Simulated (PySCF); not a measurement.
**C2H7Al: a look at the electrons**

For C2H7Al, the scripts below analyse its density (charges, bond critical points, surface potential), see where an electron leaves and enters and measure its response to a uniform field.

Computed with PySCF 2.14.0. Level: levels as typed in each script, gas phase, geometry from GFN2-xTB.

## Step 1: Where the work starts

SMILES `C[AlH]C`, 10 atoms, charge 0, spin multiplicity 1.

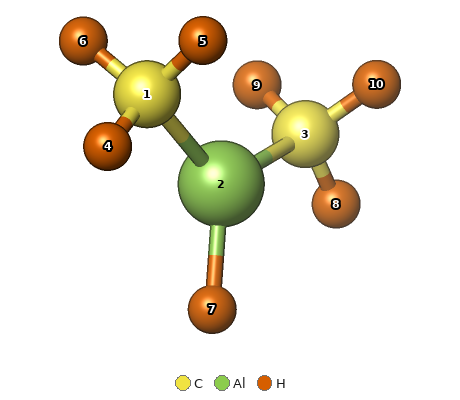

The structure; carbon yellow, aluminium green, hydrogen orange; atoms are numbered from 1 in the order of the file.

Coordinates:

```
C    -1.79270    0.39394    0.00012
Al   -0.00002   -0.46947   -0.00032
C     1.79286    0.39377    0.00016
H    -2.58809   -0.36198    0.00005
H    -1.96832    1.03089    0.87504
H    -1.96814    1.03167   -0.87445
H    -0.00151   -2.02320    0.00130
H     2.58818   -0.36222   -0.00017
H     1.96854    1.03119   -0.87441
H     1.96868    1.03041    0.87509
```

## Step 2: Density, bond paths and surface potential (PBE0/def2-tzvp)

Input file input.py:

```python
import numpy as np
from pyscf import gto, scf, dft
from pyscf.scf import atom_ks, atom_hf
from scipy.linalg import block_diag

def solve(mol, dm0=None, hcore=None):
    mf = (dft.UKS if mol.spin else dft.RKS)(mol, xc='pbe0')
    mf.grids.level = 3
    mf = mf.density_fit(auxbasis='def2-universal-jkfit')
    mf.conv_tol, mf.max_cycle = 1e-8, 80
    if hcore is not None:
        mf.get_hcore = lambda *args: hcore
    mf.kernel(dm0)
    if not mf.converged:
        mf = mf.newton().run(mf.mo_coeff, mf.mo_occ, max_cycle=30)
    assert mf.converged, 'SCF not converged'
    return mf

mol = gto.M(atom='''
C     -1.79270     0.39394     0.00012
Al    -0.00002    -0.46947    -0.00032
C      1.79286     0.39377     0.00016
H     -2.58809    -0.36198     0.00005
H     -1.96832     1.03089     0.87504
H     -1.96814     1.03167    -0.87445
H     -0.00151    -2.02320     0.00130
H      2.58818    -0.36222    -0.00017
H      1.96854     1.03119    -0.87441
H      1.96868     1.03041     0.87509
''', basis='def2-tzvp', charge=0, spin=0, verbose=4)
mf = solve(mol)
mf.analyze()
# spherically averaged free atoms, for the promolecule
atm = atom_ks.get_atm_nrks(mol, xc='pbe0')
pro = block_diag(*[(atm[a[0]][2] * atm[a[0]][3]) @ atm[a[0]][2].T for a in mol._atom])
np.savez('result.npz', e=mf.e_tot, c=mf.mo_coeff, occ=mf.mo_occ, eps=mf.mo_energy, pro=pro, dip=mf.dip_moment(verbose=0), s2=mf.spin_square()[0])
```

Command:

```sh
$ OMP_NUM_THREADS=1 python input.py
```

Output:

```text
[ENV] PYSCF_TMPDIR <dir>
[ENV] PYSCF_MAX_MEMORY 2200
[INPUT] verbose = 4
[INPUT] num. atoms = 10
[INPUT] num. electrons = 32
[INPUT] charge = 0
[INPUT] spin (= nelec alpha-beta = 2S) = 0
[INPUT] symmetry False subgroup None
[INPUT] Mole.unit = angstrom
[INPUT] Symbol           X                Y                Z      unit          X                Y                Z       unit  Magmom
[INPUT]  1 C     -1.792700000000   0.393940000000   0.000120000000 AA   -3.387712023508   0.744438709511   0.000226767135 Bohr   0.0
[INPUT]  2 Al    -0.000020000000  -0.469470000000  -0.000320000000 AA   -0.000037794522  -0.887169723700  -0.000604712360 Bohr   0.0
[INPUT]  3 C      1.792860000000   0.393770000000   0.000160000000 AA    3.388014379688   0.744117456070   0.000302356180 Bohr   0.0
[INPUT]  4 H     -2.588090000000  -0.361980000000   0.000050000000 AA   -4.890781285726  -0.684043062570   0.000094486306 Bohr   0.0
[INPUT]  5 H     -1.968320000000   1.030890000000   0.875040000000 AA   -3.719585725504   1.948099764553   1.653585948039 Bohr   0.0
[INPUT]  6 H     -1.968140000000   1.031670000000  -0.874450000000 AA   -3.719245574801   1.949573750930  -1.652471009626 Bohr   0.0
[INPUT]  7 H     -0.001510000000  -2.023200000000   0.001300000000 AA   -0.002853486448  -3.823293895220   0.002456643962 Bohr   0.0
[INPUT]  8 H      2.588180000000  -0.362220000000  -0.000170000000 AA    4.890951361077  -0.684496596840  -0.000321253441 Bohr   0.0
[INPUT]  9 H      1.968540000000   1.031190000000  -0.874410000000 AA    3.720001465251   1.948666682390  -1.652395420581 Bohr   0.0
[INPUT] 10 H      1.968680000000   1.030410000000   0.875090000000 AA    3.720266026909   1.947192696013   1.653680434346 Bohr   0.0

nuclear repulsion = 94.9489727699023
number of shells = 63
number of NR pGTOs = 211
number of NR cGTOs = 141
basis = def2-tzvp
ecp = {}

******** <class 'pyscf.df.df_jk.DFRKS'> ********
method = DFRKS
initial guess = minao
damping factor = 0
level_shift factor = 0
DIIS = <class 'pyscf.scf.diis.CDIIS'>
diis_start_cycle = 1
diis_space = 8
diis_damp = 0
SCF conv_tol = 1e-08
SCF conv_tol_grad = None
SCF max_cycles = 80
direct_scf = False
XC library pyscf.dft.libxc version 7.0.0
    S. Lehtola, C. Steigemann, M. J.T. Oliveira, and M. A.L. Marques.,  SoftwareX 7, 1–5 (2018)
XC functionals = pbe0
    C. Adamo and V. Barone.,  J. Chem. Phys. 110, 6158 (1999)
    M. Ernzerhof and G. E. Scuseria.,  J. Chem. Phys. 110, 5029 (1999)
radial grids:
    Treutler-Ahlrichs [JCP 102, 346 (1995); DOI:10.1063/1.469408] (M4) radial grids

becke partition: Becke, JCP 88, 2547 (1988); DOI:10.1063/1.454033
pruning grids: <function nwchem_prune at 0xe0f8db4fb100>
grids dens level: 3
symmetrized grids: False
atomic radii adjust function: <function treutler_atomic_radii_adjust at 0xe0f8db4fb060>
small_rho_cutoff = 0
Set gradient conv threshold to 0.0001
Initial guess from minao.
tot grids = 116072
******** <class 'pyscf.df.df.DF'> ********
auxbasis = def2-universal-jkfit
init E= -322.42632040515
  HOMO = -0.328392906700601  LUMO = -0.0722320606073055  gap/eV = 6.97049
cycle= 1 E= -322.603852783685  delta_E= -0.178  |g|= 0.496  |ddm|=  2.1
  HOMO = -0.215806732450808  LUMO = -0.0223977344654607  gap/eV = 5.26293
cycle= 2 E= -322.58273388217  delta_E= 0.0211  |g|= 0.565  |ddm|= 0.752
  HOMO = -0.284557955668635  LUMO = -0.0344812814065492  gap/eV = 6.80493
cycle= 3 E= -322.667280908964  delta_E= -0.0845  |g|= 0.0202  |ddm|= 0.413
  HOMO = -0.28724480889503  LUMO = -0.0336702574766896  gap/eV = 6.90012
cycle= 4 E= -322.66741777547  delta_E= -0.000137  |g|= 0.00665  |ddm|= 0.0307
  HOMO = -0.288085796867736  LUMO = -0.0338485965996647  gap/eV = 6.91815
cycle= 5 E= -322.66742905059  delta_E= -1.13e-05  |g|= 0.000886  |ddm|= 0.00611
  HOMO = -0.288050828408787  LUMO = -0.0337290835693658  gap/eV = 6.92045
cycle= 6 E= -322.667429287797  delta_E= -2.37e-07  |g|= 0.000155  |ddm|= 0.00112
  HOMO = -0.288073826400485  LUMO = -0.03375605049321  gap/eV = 6.92034
cycle= 7 E= -322.667429296506  delta_E= -8.71e-09  |g|= 3.5e-05  |ddm|= 0.000196
  HOMO = -0.288063079881175  LUMO = -0.0337453822912082  gap/eV = 6.92034
Extra cycle  E= -322.667429296722  delta_E= -2.16e-10  |g|= 2.54e-05  |ddm|= 6.23e-05
converged SCF energy = -322.667429296722
**** SCF Summaries ****
Total Energy =                        -322.667429296721537
Nuclear Repulsion Energy =              94.948972769902255
One-electron Energy =                 -632.691162079993887
Two-electron Energy =                  215.074760013370110
Two-electron Coulomb Energy =          246.982061724975523
DFT Exchange-Correlation Energy =      -31.907301711605427
HOMO-LUMO gap [eV] =                     6.920337040838214
**** MO energy ****
MO #1   energy= -56.1247016299125  occ= 2
MO #2   energy= -10.1921374919517  occ= 2
MO #3   energy= -10.1920965113763  occ= 2
MO #4   energy= -4.15717941164967  occ= 2
MO #5   energy= -2.69288353409173  occ= 2
MO #6   energy= -2.68408206575526  occ= 2
MO #7   energy= -2.68277872677141  occ= 2
MO #8   energy= -0.695849755243706 occ= 2
MO #9   energy= -0.688653525335156 occ= 2
MO #10  energy= -0.406485145913743 occ= 2
MO #11  energy= -0.401479430158828 occ= 2
MO #12  energy= -0.395754975574951 occ= 2
MO #13  energy= -0.395158084785009 occ= 2
MO #14  energy= -0.39419150799513  occ= 2
MO #15  energy= -0.288184226781552 occ= 2
MO #16  energy= -0.288063079881175 occ= 2
MO #17  energy= -0.0337453822912082 occ= 0
MO #18  energy= 0.0178360517830427 occ= 0
MO #19  energy= 0.0488824153878369 occ= 0
MO #20  energy= 0.0822865425196113 occ= 0
MO #21  energy= 0.109077622340934  occ= 0
MO #22  energy= 0.111394856981232  occ= 0
MO #23  energy= 0.119902945676456  occ= 0
MO #24  energy= 0.12889620192679   occ= 0
MO #25  energy= 0.130886662338778  occ= 0
MO #26  energy= 0.144273186184435  occ= 0
MO #27  energy= 0.176800893497789  occ= 0
MO #28  energy= 0.176835286903677  occ= 0
MO #29  energy= 0.209791898366235  occ= 0
MO #30  energy= 0.22341049291884   occ= 0
MO #31  energy= 0.23012460652606   occ= 0
MO #32  energy= 0.242894220577754  occ= 0
MO #33  energy= 0.258792254928897  occ= 0
MO #34  energy= 0.26038414579585   occ= 0
MO #35  energy= 0.291998849535302  occ= 0
MO #36  energy= 0.307443062828038  occ= 0
MO #37  energy= 0.318349529623394  occ= 0
MO #38  energy= 0.323211757803169  occ= 0
MO #39  energy= 0.336604574793409  occ= 0
MO #40  energy= 0.411536394216478  occ= 0
MO #41  energy= 0.420992944293623  occ= 0
MO #42  energy= 0.427491749053194  occ= 0
MO #43  energy= 0.469868834769237  occ= 0
MO #44  energy= 0.482622912712185  occ= 0
MO #45  energy= 0.48599111269      occ= 0
MO #46  energy= 0.489646567720307  occ= 0
MO #47  energy= 0.514119364996741  occ= 0
MO #48  energy= 0.583725429327149  occ= 0
MO #49  energy= 0.627674242522851  occ= 0
MO #50  energy= 0.650798401436353  occ= 0
MO #51  energy= 0.662853473876337  occ= 0
MO #52  energy= 0.697235104305912  occ= 0
MO #53  energy= 0.707606067795619  occ= 0
MO #54  energy= 0.76003420945965   occ= 0
MO #55  energy= 0.779923786035164  occ= 0
MO #56  energy= 0.795964843802082  occ= 0
MO #57  energy= 0.798527285395646  occ= 0
MO #58  energy= 0.808755412116791  occ= 0
MO #59  energy= 0.840465550726591  occ= 0
MO #60  energy= 0.874829831370102  occ= 0
MO #61  energy= 0.87950732599379   occ= 0
MO #62  energy= 0.942385507642465  occ= 0
MO #63  energy= 0.960946867443133  occ= 0
...
pop of  5 H 2s            0.00330
pop of  5 H 3s            0.00198
pop of  5 H 2px           0.00025
pop of  5 H 2py           0.00026
pop of  5 H 2pz           0.00039
pop of  6 H 1s            1.16701
pop of  6 H 2s            0.00095
pop of  6 H 3s            0.00096
pop of  6 H 2px           0.00005
pop of  6 H 2py           0.00304
pop of  6 H 2pz           0.00000
pop of  7 H 1s            0.86455
pop of  7 H 2s            0.00380
pop of  7 H 3s            0.00202
pop of  7 H 2px           0.00045
pop of  7 H 2py           0.00036
pop of  7 H 2pz           0.00004
pop of  8 H 1s            0.86574
pop of  8 H 2s            0.00330
pop of  8 H 3s            0.00198
pop of  8 H 2px           0.00025
pop of  8 H 2py           0.00026
pop of  8 H 2pz           0.00039
pop of  9 H 1s            0.86565
pop of  9 H 2s            0.00330
pop of  9 H 3s            0.00198
pop of  9 H 2px           0.00025
pop of  9 H 2py           0.00026
pop of  9 H 2pz           0.00039
 ** Mulliken atomic charges  **
charge of    0C =     -0.66109
charge of    1Al =      0.72425
charge of    2C =     -0.66109
charge of    3H =      0.12878
charge of    4H =      0.12811
charge of    5H =      0.12803
charge of    6H =     -0.17204
charge of    7H =      0.12879
charge of    8H =      0.12809
charge of    9H =      0.12817
Dipole moment(X, Y, Z, Debye):  0.00285,  0.76709, -0.00346
Spherically averaged atomic KS for {'C', 'H', 'Al'}

******** <class 'pyscf.scf.atom_ks.AtomSphAverageRKS'> ********
method = AtomSphAverageRKS
initial guess = vsap
damping factor = 0
level_shift factor = 0
diis_start_cycle = 1
diis_space = 12
SCF conv_tol = 1e-09
SCF conv_tol_grad = None
SCF max_cycles = 50
direct_scf = True
direct_scf_tol = 1e-13
XC library pyscf.dft.libxc version 7.0.0
    S. Lehtola, C. Steigemann, M. J.T. Oliveira, and M. A.L. Marques.,  SoftwareX 7, 1–5 (2018)
XC functionals = pbe0
    C. Adamo and V. Barone.,  J. Chem. Phys. 110, 6158 (1999)
    M. Ernzerhof and G. E. Scuseria.,  J. Chem. Phys. 110, 5029 (1999)
radial grids:
    Treutler-Ahlrichs [JCP 102, 346 (1995); DOI:10.1063/1.469408] (M4) radial grids

becke partition: Becke, JCP 88, 2547 (1988); DOI:10.1063/1.454033
pruning grids: <function nwchem_prune at 0xe0f8db4fb100>
grids dens level: 3
symmetrized grids: False
atomic radii adjust function: <function treutler_atomic_radii_adjust at 0xe0f8db4fb060>
User specified grid scheme (100, 434)
small_rho_cutoff = 0
Set gradient conv threshold to 3.16228e-05
tot grids = 24752
init E= 57.3146872446071
cycle= 1 E= 57.2845442436458  delta_E= -0.0301  |g|=    0  |ddm|= 0.594
cycle= 2 E= 57.2763403154718  delta_E= -0.0082  |g|=    0  |ddm|= 0.287
cycle= 3 E= 57.270197681614  delta_E= -0.00614  |g|=    0  |ddm|= 0.145
cycle= 4 E= 57.2699464045649  delta_E= -0.000251  |g|=    0  |ddm|= 0.0495
cycle= 5 E= 57.269770168873  delta_E= -0.000176  |g|=    0  |ddm|= 0.0248
cycle= 6 E= 57.2697625938046  delta_E= -7.58e-06  |g|=    0  |ddm|= 0.00856
cycle= 7 E= 57.2697573459718  delta_E= -5.25e-06  |g|=    0  |ddm|= 0.00428
cycle= 8 E= 57.2697571179127  delta_E= -2.28e-07  |g|=    0  |ddm|= 0.00148
cycle= 9 E= 57.2697569602592  delta_E= -1.58e-07  |g|=    0  |ddm|= 0.000742
cycle= 10 E= 57.2697569533944  delta_E= -6.86e-09  |g|=    0  |ddm|= 0.000257
cycle= 11 E= 57.2697569486506  delta_E= -4.74e-09  |g|=    0  |ddm|= 0.000129
cycle= 12 E= 57.2697569483548  delta_E= -2.96e-10  |g|=    0  |ddm|= 1.56e-05
Extra cycle  E= 57.2697569483178  delta_E= -3.7e-11  |g|=    0  |ddm|= 1.89e-05
Atomic HF for atom  C  converged. SCF energy = 57.2697569483178

******** <class 'pyscf.scf.atom_ks.AtomSphAverageRKS'> ********
method = AtomSphAverageRKS
initial guess = vsap
damping factor = 0
level_shift factor = 0
diis_start_cycle = 1
diis_space = 12
SCF conv_tol = 1e-09
SCF conv_tol_grad = None
SCF max_cycles = 50
direct_scf = True
direct_scf_tol = 1e-13
XC library pyscf.dft.libxc version 7.0.0
    S. Lehtola, C. Steigemann, M. J.T. Oliveira, and M. A.L. Marques.,  SoftwareX 7, 1–5 (2018)
XC functionals = pbe0
    C. Adamo and V. Barone.,  J. Chem. Phys. 110, 6158 (1999)
    M. Ernzerhof and G. E. Scuseria.,  J. Chem. Phys. 110, 5029 (1999)
radial grids:
    Treutler-Ahlrichs [JCP 102, 346 (1995); DOI:10.1063/1.469408] (M4) radial grids

becke partition: Becke, JCP 88, 2547 (1988); DOI:10.1063/1.454033
pruning grids: <function nwchem_prune at 0xe0f8db4fb100>
grids dens level: 3
symmetrized grids: False
atomic radii adjust function: <function treutler_atomic_radii_adjust at 0xe0f8db4fb060>
User specified grid scheme (100, 434)
small_rho_cutoff = 0
Set gradient conv threshold to 3.16228e-05
tot grids = 24008
init E= -147.259916135055
cycle= 1 E= -147.264598673292  delta_E= -0.00468  |g|=    0  |ddm|= 0.112
cycle= 2 E= -147.264981276041  delta_E= -0.000383  |g|=    0  |ddm|= 0.033
cycle= 3 E= -147.265088567391  delta_E= -0.000107  |g|=    0  |ddm|= 0.0225
cycle= 4 E= -147.265112627265  delta_E= -2.41e-05  |g|=    0  |ddm|= 0.0131
cycle= 5 E= -147.265120155261  delta_E= -7.53e-06  |g|=    0  |ddm|= 0.00684
cycle= 6 E= -147.265121474143  delta_E= -1.32e-06  |g|=    0  |ddm|= 0.00331
cycle= 7 E= -147.265121910501  delta_E= -4.36e-07  |g|=    0  |ddm|= 0.00166
cycle= 8 E= -147.26512198107  delta_E= -7.06e-08  |g|=    0  |ddm|= 0.000771
cycle= 9 E= -147.265122004417  delta_E= -2.33e-08  |g|=    0  |ddm|= 0.000386
cycle= 10 E= -147.265122008192  delta_E= -3.78e-09  |g|=    0  |ddm|= 0.000178
cycle= 11 E= -147.265122009689  delta_E= -1.5e-09  |g|=    0  |ddm|= 5.29e-05
cycle= 12 E= -147.265122009722  delta_E= -3.26e-11  |g|=    0  |ddm|= 6.61e-06
Extra cycle  E= -147.265122009725  delta_E= -2.5e-12  |g|=    0  |ddm|= 4.46e-06
Atomic HF for atom  Al  converged. SCF energy = -147.265122009725

******** <class 'pyscf.scf.atom_ks.AtomSphAverageRKS'> ********
method = AtomSphAverageRKS
initial guess = vsap
damping factor = 0
level_shift factor = 0
diis_start_cycle = 1
diis_space = 12
SCF conv_tol = 1e-09
SCF conv_tol_grad = None
SCF max_cycles = 50
direct_scf = True
direct_scf_tol = 1e-13
XC library pyscf.dft.libxc version 7.0.0
    S. Lehtola, C. Steigemann, M. J.T. Oliveira, and M. A.L. Marques.,  SoftwareX 7, 1–5 (2018)
XC functionals = pbe0
    C. Adamo and V. Barone.,  J. Chem. Phys. 110, 6158 (1999)
    M. Ernzerhof and G. E. Scuseria.,  J. Chem. Phys. 110, 5029 (1999)
radial grids:
    Treutler-Ahlrichs [JCP 102, 346 (1995); DOI:10.1063/1.469408] (M4) radial grids

becke partition: Becke, JCP 88, 2547 (1988); DOI:10.1063/1.454033
pruning grids: <function nwchem_prune at 0xe0f8db4fb100>
grids dens level: 3
symmetrized grids: False
atomic radii adjust function: <function treutler_atomic_radii_adjust at 0xe0f8db4fb060>
User specified grid scheme (100, 434)
small_rho_cutoff = 0
Set gradient conv threshold to 3.16228e-05
tot grids = 26240
init E= 94.5242497681558
cycle= 1 E= 94.5135745989077  delta_E= -0.0107  |g|=    0  |ddm|= 0.281
cycle= 2 E= 94.5135166018992  delta_E= -5.8e-05  |g|=    0  |ddm|= 0.0157
cycle= 3 E= 94.5135161601515  delta_E= -4.42e-07  |g|=    0  |ddm|= 0.00174
cycle= 4 E= 94.51351615688  delta_E= -3.27e-09  |g|=    0  |ddm|= 0.000124
cycle= 5 E= 94.5135161568606  delta_E= -1.94e-11  |g|=    0  |ddm|= 6.32e-06
Extra cycle  E= 94.5135161568555  delta_E= -5.06e-12  |g|=    0  |ddm|= 5.82e-06
Atomic HF for atom  H  converged. SCF energy = 94.5135161568555
```

Run time: 12 s. Hardware: 1 thread of Arm Neoverse V1, shared host; peak memory 0.52 GiB.

The free atoms at the end serve only for the promolecule density; their printed energies are not used.

(Continued in part 2 of 3.)
